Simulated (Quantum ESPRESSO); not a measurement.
# Infrared spectrum of LiCl from first principles

LiCl in the cubic space group Fm3̄m, a = 4.972 Å. Zone-centre modes computed with LDA in Quantum ESPRESSO (a plane-wave cutoff of 680 eV and 8 × 8 × 8 k-points), at the computed lattice constants. Each line is drawn with a width of 12 cm⁻¹, chosen for the plot; the lines are those of transverse modes, and the longitudinal ones of polar modes lie higher.

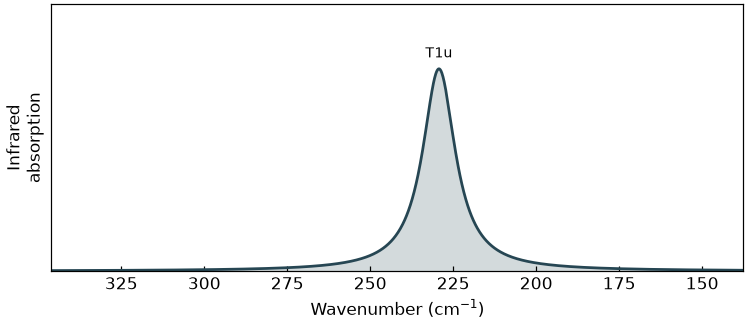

With two atoms in the primitive cell there are 3 optical modes. The two transverse ones lie at 229.3 cm⁻¹; the longitudinal one is lifted by its electric field.

Measured cost of this study's runs, whether or not they are used above (LDA, LiCl, 2 atoms, k-mesh 8×8×8, cutoff 50 Ry), on shared hosts:

| program | run | q-mesh | hardware | wall time |
| --- | --- | --- | --- | --- |
| Quantum ESPRESSO's pw.x | SCF | – | 2 MPI ranks of Intel Xeon Platinum 8375C at 2.90GHz (Ice Lake) | 3.4 s |
| Quantum ESPRESSO's ph.x | phonons by linear response | 4×4×4 | 2 MPI ranks of Intel Xeon Platinum 8375C at 2.90GHz (Ice Lake) | 11 min |
| Quantum ESPRESSO's dynmat.x | zone-centre modes, IR and Raman | – | 1 thread of Intel Xeon Platinum 8375C at 2.90GHz (Ice Lake) | 0.56 s |

Each time is that of one step. Some steps read the files of earlier runs, which need not all be listed here.

[This study's Quantum ESPRESSO runs used version 7.5.]
